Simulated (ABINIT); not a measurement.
# BeTe (F-43m): changed settings of a GW run in ABINIT, part 2 of 2

What do changed inputs do to GW on BeTe (F-43m)?

ABINIT 10.8.3; PBE and many-body steps on it, plane waves. Known limits of the many-body steps: not at the basis limit; no spin-orbit coupling; coarse k mesh.

So far. Step 4 (Broadening of the poles): Against G0W0 in ABINIT (4×4×4 mesh, 74 bands, screening to 136.1 eV, Godby-Needs plasmon pole), the gap moves by +0.000 eV. Step 5 (No symmetry in the self-energy): Against G0W0 in ABINIT (4×4×4 mesh, 74 bands, screening to 136.1 eV, Godby-Needs plasmon pole), the gap moves by +0.000 eV.

### 6. Smaller part of the screening matrix

Level of this step: G0W0 on PBE, plane waves, norm-conserving pseudopotentials (ABINIT).

File run.abi:

```
acell 3*1.0 Angstrom
rprim 
  -0.000000000000 2.831458787600 2.831458787600
  2.831458787600 0.000000000000 2.831458787600
  2.831458787600 2.831458787600 0.000000000000
ntypat 2
znucl 4 52
natom 2
typat 1 2
xred 
  0.000000000000 0.000000000000 0.000000000000
  0.750000000000 0.750000000000 0.750000000000
pp_dirpath "pseudos"
pseudos "Be.upf, Te.upf"
ecut 49
ngkpt 4 4 4
nshiftk 1
shiftk 0 0 0
kptopt 1
chksymbreak 0
istwfk *1
occopt 1
irdwfk 1
optdriver 4
nband 74
gwcalctyp 0
ecutsigx 49
symsigma 1
nkptgw 2
kptgw 
  0.0000000000 0.0000000000 0.0000000000
  0.5000000000 0.5000000000 0.0000000000
bdgw 
  12 17
  13 16
ecuteps 1.2
irdscr 1
ppmodel 1
indata_prefix "in"
outdata_prefix "out"
tmpdata_prefix "tmp"
```

Run with:

```console
OMP_NUM_THREADS=1 mpirun -n 8 abinit run.abi > log
```

Output:

```text
.Version 10.8.3 of ABINIT. v10.8.2 released Aug 2026.

 Symmetries : space group F-4 3 m (#216); Bravais cF (face-center cubic)
[... echo of the input left out ...]
== DATASET  1 ==================================================================
-   mpi_nproc: 8, omp_nthreads: 1 (-1 if OMP is not activated)

--- !DatasetInfo
iteration_state: {dtset: 1, }
dimensions: {natom: 2, nkpt: 8, mband: 74, nsppol: 1, nspinor: 1, nspden: 1, mpw: 5044, }
cutoff_energies: {ecut:  49.0, pawecutdg:  -1.0, }
electrons: {nelect:   2.80000000E+01, charge:   0.00000000E+00, occopt:   1.00000000E+00, tsmear:   1.00000000E-02, }

 SIGMA: Calculation of the GW corrections

 Based on a program developped by R.W. Godby, V. Olevano, G. Onida, and L. Reining.
 Incorporated in ABINIT by V. Olevano, G.-M. Rignanese, and M. Torrent.
.Using double precision arithmetic ; gwpc =  8

[... cell and pseudopotentials left out ...]
--------------------------------------------------------------------------------

 ==== K-mesh for the wavefunctions ====
 Number of points in the irreducible wedge :     8
[... list of points left out ...]
 Together with 24 symmetry operations and time-reversal symmetry
 yields    64 points in the full Brillouin Zone.

 ==== Q-mesh for screening function ====
 Number of points in the irreducible wedge :     8
[... list of points left out ...]
 Together with 24 symmetry operations and time-reversal symmetry
 yields    64 points in the full Brillouin Zone.

 vcoul_init : cutoff-mode = AUXILIARY_FUNCTION
 q-points for optical limit:   1
     1)      0.000010    0.000020    0.000030
 setmesh: FFT mesh size selected  =    48x   48x   48
          total number of points  =       110592

 Number of electrons calculated from density =   28.0000; Expected =   28.0000
[...]
number of omega for Sigma on real axis              0
 max omega for Sigma on real axis  [eV]           0.00
 zcut for avoiding poles [eV]                     0.10

 EPSILON^-1 parameters (SCR file):
 dimension of the eps^-1 matrix on file            169
 dimension of the eps^-1 matrix used                15
 number of plane-waves for wavefunctions          5029
 number of bands                                    74
 number of q-points in IBZ                           8
 number of frequencies                               2
 number of real frequencies                          1
 number of imag frequencies                          1

 matrix elements of self-energy operator (all in [eV])

 Perturbative Calculation

--- !SelfEnergy_ee
iteration_state: {dtset: 1, }
kpoint     : [   0.000,    0.000,    0.000, ]
spin       : 1
KS_gap     :    3.644
QP_gap     :    4.443
Delta_QP_KS:    0.799
data: !SigmaeeData |
     Band     E0 <VxcDFT>   SigX SigC(E0)      Z dSigC/dE  Sig(E)    E-E0       E
       12   5.603 -13.365 -15.205   1.729   0.820  -0.220 -13.456  -0.090   5.513
       13   5.603 -13.365 -15.205   1.729   0.820  -0.220 -13.456  -0.090   5.513
       14   5.603 -13.365 -15.205   1.729   0.820  -0.220 -13.456  -0.090   5.513
[...]
--- !SelfEnergy_ee
iteration_state: {dtset: 1, }
kpoint     : [   0.500,    0.500,    0.000, ]
spin       : 1
KS_gap     :    4.605
QP_gap     :    5.247
Delta_QP_KS:    0.642
data: !SigmaeeData |
     Band     E0 <VxcDFT>   SigX SigC(E0)      Z dSigC/dE  Sig(E)    E-E0       E
[...]
15   7.630  -8.950  -5.056  -3.584   0.823  -0.215  -8.694   0.256   7.886
       16   8.313  -9.805  -5.781  -3.487   0.819  -0.221  -9.365   0.440   8.753

== END DATASET(S) ==============================================================
================================================================================

 -outvars: echo values of variables after computation  --------
           etotal      0.0000000000E+00
            nband          74
             nkpt           8
          spgroup         216
 [... the other variables as echoed above ...]

 Calculation completed.
```

Wall time 3.3 s (8 MPI ranks of Arm Neoverse V1, shared host); peak memory 1 GiB; 26 s of CPU time.

This step gave:

```
G0W0 gap on the points computed              : 2.373 eV
starting gap on the mesh                     : 2.027 eV
k of the valence top                         : 0, 0, 0
k of the conduction bottom                   : 0.5, 0.5, 0
Z at the valence top                         : 0.82
Z at the conduction bottom                   : 0.823
least direct G0W0 gap on the computed points : 4.442 eV
```

### 7. Scissors in G

Edit run.abi of step 6 so:

```diff
@@ -35,5 +35,6 @@
   13 16
-ecuteps 1.2
+ecuteps 5
 irdscr 1
 ppmodel 1
+mbpt_sciss 0.5 eV
 indata_prefix "in"
```

Output:

```text
.Version 10.8.3 of ABINIT. v10.8.2 released Aug 2026.

 Symmetries : space group F-4 3 m (#216); Bravais cF (face-center cubic)
[... echo of the input left out ...]
== DATASET  1 ==================================================================
-   mpi_nproc: 8, omp_nthreads: 1 (-1 if OMP is not activated)

--- !DatasetInfo
iteration_state: {dtset: 1, }
dimensions: {natom: 2, nkpt: 8, mband: 74, nsppol: 1, nspinor: 1, nspden: 1, mpw: 5044, }
cutoff_energies: {ecut:  49.0, pawecutdg:  -1.0, }
electrons: {nelect:   2.80000000E+01, charge:   0.00000000E+00, occopt:   1.00000000E+00, tsmear:   1.00000000E-02, }

 SIGMA: Calculation of the GW corrections

 Based on a program developped by R.W. Godby, V. Olevano, G. Onida, and L. Reining.
 Incorporated in ABINIT by V. Olevano, G.-M. Rignanese, and M. Torrent.
.Using double precision arithmetic ; gwpc =  8

[... cell and pseudopotentials left out ...]
--------------------------------------------------------------------------------

 ==== K-mesh for the wavefunctions ====
 Number of points in the irreducible wedge :     8
[... list of points left out ...]
 Together with 24 symmetry operations and time-reversal symmetry
 yields    64 points in the full Brillouin Zone.

 ==== Q-mesh for screening function ====
 Number of points in the irreducible wedge :     8
[... list of points left out ...]
 Together with 24 symmetry operations and time-reversal symmetry
 yields    64 points in the full Brillouin Zone.

 vcoul_init : cutoff-mode = AUXILIARY_FUNCTION
 q-points for optical limit:   1
     1)      0.000010    0.000020    0.000030
 setmesh: FFT mesh size selected  =    48x   48x   48
          total number of points  =       110592

 Number of electrons calculated from density =   28.0000; Expected =   28.0000
[...]
max omega for Sigma on real axis  [eV]           0.00
 zcut for avoiding poles [eV]                     0.10
 scissor energy [eV]                              0.50

 EPSILON^-1 parameters (SCR file):
 dimension of the eps^-1 matrix on file            169
 dimension of the eps^-1 matrix used               169
 number of plane-waves for wavefunctions          5029
 number of bands                                    74
 number of q-points in IBZ                           8
 number of frequencies                               2
 number of real frequencies                          1
 number of imag frequencies                          1

 matrix elements of self-energy operator (all in [eV])

 Perturbative Calculation

--- !SelfEnergy_ee
iteration_state: {dtset: 1, }
kpoint     : [   0.000,    0.000,    0.000, ]
spin       : 1
KS_gap     :    3.644
QP_gap     :    4.672
Delta_QP_KS:    1.028
data: !SigmaeeData |
     Band     E0 <VxcDFT>   SigX SigC(E0)      Z dSigC/dE  Sig(E)    E-E0       E
       12   5.603 -13.365 -15.205   1.244   0.807  -0.239 -13.846  -0.481   5.122
       13   5.603 -13.365 -15.205   1.244   0.807  -0.239 -13.846  -0.481   5.122
       14   5.603 -13.365 -15.205   1.244   0.807  -0.239 -13.846  -0.481   5.122
[...]
--- !SelfEnergy_ee
iteration_state: {dtset: 1, }
kpoint     : [   0.500,    0.500,    0.000, ]
spin       : 1
KS_gap     :    4.605
QP_gap     :    5.566
Delta_QP_KS:    0.961
data: !SigmaeeData |
     Band     E0 <VxcDFT>   SigX SigC(E0)      Z dSigC/dE  Sig(E)    E-E0       E
[...]
15   7.630  -8.950  -5.056  -3.705   0.819  -0.222  -8.704   0.246   7.876
       16   8.313  -9.805  -5.781  -3.724   0.813  -0.230  -9.468   0.338   8.650

== END DATASET(S) ==============================================================
================================================================================

 -outvars: echo values of variables after computation  --------
           etotal      0.0000000000E+00
            nband          74
             nkpt           8
          spgroup         216
 [... the other variables as echoed above ...]

 Calculation completed.
```

Elapsed: 4.7 s, on 8 MPI ranks; peak memory 1.3 GiB; 37 s of CPU time.

This step gave:

* G0W0 gap on the points computed: 2.754 eV
* starting gap on the mesh: 2.027 eV
* k of the valence top: 0, 0, 0
* k of the conduction bottom: 0.5, 0.5, 0
* Z at the valence top: 0.807
* Z at the conduction bottom: 0.819
* least direct G0W0 gap on the computed points: 4.672 eV

### 8. Exchange cutoff

Edit run.abi of step 7 so:

```diff
@@ -26,3 +26,3 @@
 gwcalctyp 0
-ecutsigx 49
+ecutsigx 14.7
 symsigma 1
@@ -38,3 +38,2 @@
 ppmodel 1
-mbpt_sciss 0.5 eV
 indata_prefix "in"
```

Output:

```text
.Version 10.8.3 of ABINIT. v10.8.2 released Aug 2026.

 Symmetries : space group F-4 3 m (#216); Bravais cF (face-center cubic)
[... echo of the input left out ...]
== DATASET  1 ==================================================================
-   mpi_nproc: 8, omp_nthreads: 1 (-1 if OMP is not activated)

--- !DatasetInfo
iteration_state: {dtset: 1, }
dimensions: {natom: 2, nkpt: 8, mband: 74, nsppol: 1, nspinor: 1, nspden: 1, mpw: 5044, }
cutoff_energies: {ecut:  49.0, pawecutdg:  -1.0, }
electrons: {nelect:   2.80000000E+01, charge:   0.00000000E+00, occopt:   1.00000000E+00, tsmear:   1.00000000E-02, }

 SIGMA: Calculation of the GW corrections

 Based on a program developped by R.W. Godby, V. Olevano, G. Onida, and L. Reining.
 Incorporated in ABINIT by V. Olevano, G.-M. Rignanese, and M. Torrent.
.Using double precision arithmetic ; gwpc =  8

[... cell and pseudopotentials left out ...]
--------------------------------------------------------------------------------

 ==== K-mesh for the wavefunctions ====
 Number of points in the irreducible wedge :     8
[... list of points left out ...]
 Together with 24 symmetry operations and time-reversal symmetry
 yields    64 points in the full Brillouin Zone.

 ==== Q-mesh for screening function ====
 Number of points in the irreducible wedge :     8
[... list of points left out ...]
 Together with 24 symmetry operations and time-reversal symmetry
 yields    64 points in the full Brillouin Zone.

 vcoul_init : cutoff-mode = AUXILIARY_FUNCTION
 q-points for optical limit:   1
     1)      0.000010    0.000020    0.000030
 setmesh: FFT mesh size selected  =    40x   40x   40
          total number of points  =        64000

 Number of electrons calculated from density =   28.0000; Expected =   28.0000
[...]
number of omega for Sigma on real axis              0
 max omega for Sigma on real axis  [eV]           0.00
 zcut for avoiding poles [eV]                     0.10

 EPSILON^-1 parameters (SCR file):
 dimension of the eps^-1 matrix on file            169
 dimension of the eps^-1 matrix used               169
 number of plane-waves for wavefunctions          5029
 number of bands                                    74
 number of q-points in IBZ                           8
 number of frequencies                               2
 number of real frequencies                          1
 number of imag frequencies                          1

 matrix elements of self-energy operator (all in [eV])

 Perturbative Calculation

--- !SelfEnergy_ee
iteration_state: {dtset: 1, }
kpoint     : [   0.000,    0.000,    0.000, ]
spin       : 1
KS_gap     :    3.644
QP_gap     :    4.473
Delta_QP_KS:    0.829
data: !SigmaeeData |
     Band     E0 <VxcDFT>   SigX SigC(E0)      Z dSigC/dE  Sig(E)    E-E0       E
       12   5.603 -13.365 -14.899   1.210   0.806  -0.241 -13.626  -0.260   5.342
       13   5.603 -13.365 -14.899   1.210   0.806  -0.241 -13.626  -0.260   5.342
       14   5.603 -13.365 -14.899   1.210   0.806  -0.241 -13.626  -0.260   5.342
[...]
--- !SelfEnergy_ee
iteration_state: {dtset: 1, }
kpoint     : [   0.500,    0.500,    0.000, ]
spin       : 1
KS_gap     :    4.605
QP_gap     :    5.447
Delta_QP_KS:    0.842
data: !SigmaeeData |
     Band     E0 <VxcDFT>   SigX SigC(E0)      Z dSigC/dE  Sig(E)    E-E0       E
[...]
15   7.630  -8.950  -4.936  -3.689   0.818  -0.223  -8.684   0.266   7.896
       16   8.313  -9.805  -5.596  -3.707   0.812  -0.231  -9.397   0.408   8.721

== END DATASET(S) ==============================================================
================================================================================

 -outvars: echo values of variables after computation  --------
           etotal      0.0000000000E+00
            nband          74
             nkpt           8
          spgroup         216
 [... the other variables as echoed above ...]

 Calculation completed.
```

It took 4.4 s on 8 MPI ranks; peak memory 1 GiB.

Numbers from this step:

* G0W0 gap on the points computed: 2.554 eV
* starting gap on the mesh: 2.027 eV
* k of the valence top: 0, 0, 0
* k of the conduction bottom: 0.5, 0.5, 0
* Z at the valence top: 0.806
* Z at the conduction bottom: 0.818
* least direct G0W0 gap on the computed points: 4.474 eV

### 9. A keyword of another program

Edit run.abi of step 8 so:

```diff
@@ -26,3 +26,3 @@
 gwcalctyp 0
-ecutsigx 14.7
+ecutsigx 49
 symsigma 1
@@ -38,2 +38,3 @@
 ppmodel 1
+nomega 100
 indata_prefix "in"
```

Output:

```text
.Version 10.8.3 of ABINIT. v10.8.2 released Aug 2026.

 Symmetries : space group F-4 3 m (#216); Bravais cF (face-center cubic)
================================================================================
 Values of the parameters that define the memory need of the present run
     intxc =       0    ionmov =       0      iscf =       7    lmnmax =       8
     lnmax =       8     mgfft =      48  mpssoang =       4    mqgrid =    3001
     natom =       2  nloc_mem =       1    nspden =       1   nspinor =       1
    nsppol =       1      nsym =      24    n1xccc =    2501    ntypat =       2
    occopt =       1   xclevel =       2
-    mband =          74        mffmem =           1         mkmem =           1
       mpw =        5044          nfft =      110592          nkpt =           8
================================================================================
  Rough estimation (10% accuracy) of disk space for files :
================================================================================

--------------------------------------------------------------------------------
------------- Echo of variables that govern the present computation ------------
--------------------------------------------------------------------------------
 -outvars: echo values of preprocessed input variables --------
            acell      1.8897261259E+00  1.8897261259E+00  1.8897261259E+00 Bohr

             bdgw          12      17      13      16
      chksymbreak           0
             ecut      4.90000000E+01 Hartree
          ecuteps      5.00000000E+00 Hartree
         ecutsigx      4.90000000E+01 Hartree
          ecutwfn      4.90000000E+01 Hartree
-          fftalg         312
           irdscr           1
           irdwfk           1

[...]
nkptgw           2
           npweps         169
          npwsigx        5029
           npwwfn        5029
             nsym          24
           ntypat           2
              occ      2.000000  2.000000  2.000000  2.000000  2.000000  2.000000
                       2.000000  2.000000  2.000000  2.000000  2.000000  2.000000
                       2.000000  2.000000  0.000000  0.000000  0.000000  0.000000
                       0.000000  0.000000  0.000000  0.000000  0.000000  0.000000
[...]
0.000000  0.000000  0.000000  0.000000  0.000000  0.000000
                       0.000000  0.000000  0.000000  0.000000  0.000000  0.000000
                       0.000000  0.000000
        optdriver           4
            rprim     -0.0000000000E+00  2.8314587876E+00  2.8314587876E+00
[...]
2.8314587876E+00  2.8314587876E+00  0.0000000000E+00
          spgroup         216

             xred      0.0000000000E+00  0.0000000000E+00  0.0000000000E+00
                       7.5000000000E-01  7.5000000000E-01  7.5000000000E-01
            znucl        4.00000   52.00000

================================================================================

 chkinp: Checking input parameters for consistency.

--- !ERROR
message: |
    Found token: `NOMEGA` in the input file.
    This name is not one of the registered input variable names (see
    Action: check your input file. Perhaps you mistyped the input variable,
    or specified "img", although this was not permitted for this input variable.

--- !ERROR
message: |
    Found token: `NOMEGA` in the input file.
    This name is not one of the registered input variable names (see
    Action: check your input file. Perhaps you mistyped the input variable,
    or specified "img", although this was not permitted for this input variable.

--- from the log ---
Found token: `NOMEGA` in the input file.
    This name is not one of the registered input variable names (see
    Action: check your input file. Perhaps you mistyped the input variable,
    or specified "img", although this was not permitted for this input variable.
```

Elapsed: 0.69 s, on 8 MPI ranks; peak memory 0.05 GiB.

The run stopped with an error after 0.69 s.

The program's words: Found token: `NOMEGA` in the input file. This name is not one of the registered input variable names (see Action: check your input file. Perhaps you mistyped the input variable, or specified "img", although this was not permitted for this input variable.

The fault put into this input: a keyword of another program.

### 10. The runs together

Times are wall times on 8 MPI ranks of Arm Neoverse V1, shared host, good to a factor of about two. A run's time includes the screening step that it read.

| run | mesh | bands | screening cutoff (eV) | DFT gap (eV) | gap on the mesh (eV) | direct (eV) | ε∞ used | time |
| --- | --- | --- | --- | --- | --- | --- | --- | --- |
| base | 4×4×4 | 74 | 136.1 | 2.027 | 2.702 | 4.614 | 8.99 | 19 s |
| broadening of the poles | 4×4×4 | 74 | 136.1 | 2.027 | 2.702 | 4.614 | 8.99 | 19 s |
| no symmetry in the self-energy | 4×4×4 | 74 | 136.1 | 2.027 | 2.702 | 4.614 | 8.99 | 30 s |
| smaller part of the screening matrix | 4×4×4 | 74 | 32.7 | 2.027 | 2.373 | 4.442 | 8.99 | 18 s |
| scissors in G | 4×4×4 | 74 | 136.1 | 2.027 | 2.754 | 4.672 | 8.99 | 19 s |
| exchange cutoff | 4×4×4 | 74 | 136.1 | 2.027 | 2.554 | 4.474 | 8.99 | 19 s |

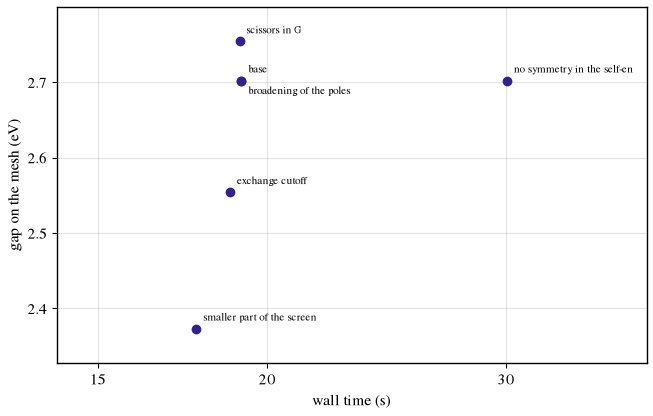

Result against wall time.

### 11. Summary of results

```
base                                 : 2.702 eV
broadening of the poles              : 2.702 eV
no symmetry in the self-energy       : 2.702 eV
smaller part of the screening matrix : 2.373 eV
scissors in G                        : 2.754 eV
exchange cutoff                      : 2.554 eV
known limits                         : not at the basis limit; no spin-orbit coupling; coarse k mesh
```

What this shows: Broadening of the poles: no change against base (keys changed: zcut). No symmetry in the self-energy: no change against base (keys changed: symsigma). Smaller part of the screening matrix: −0.329 eV against base (keys changed: ecuteps). Scissors in G: +0.052 eV against base (keys changed: mbpt_sciss). Exchange cutoff: −0.148 eV against base (keys changed: ecutsigx). Bands and cutoff are finite, so the gap is not at the basis limit. The miss can reach some tenths of an eV and take either sign; the mesh is an error of its own. In the G0W0 runs levels were corrected at 2 k points alone, so a gap called «on the mesh» is the least over those, and an edge elsewhere would be missed. The 4×4×4 mesh is coarse for this cell, which bears on the long-range parts of exchange and screening. The many-body steps are scalar-relativistic: spin-orbit coupling is not in them.

[Paths, hosts, dates, memory and timing lines, banners, echoed tables and standing remarks are left out of the program output.]

[Logs are printed without paths, hosts, clocks, repeated set-up lines and the standing remarks that a program may print on its own settings, such as how far it seeks lower states.]

[Runs of the session that timed out or met a known fault of the program may be left out.]

[Hosts, paths, dates, database ids (printed as entryN), source tags and the programs' standing remarks are cut or masked in the printed files.]

[G0W0 gaps are taken among the corrected bands and points alone; a level outside them can change the order at an edge.]

[Where the unnamed code stands beside ABINIT at settings called matched, ABINIT's density can come from a denser mesh and the files from another edition; pairs whose starting gaps differed by over 0.03 eV were left out, so agreement reads better than it is.]
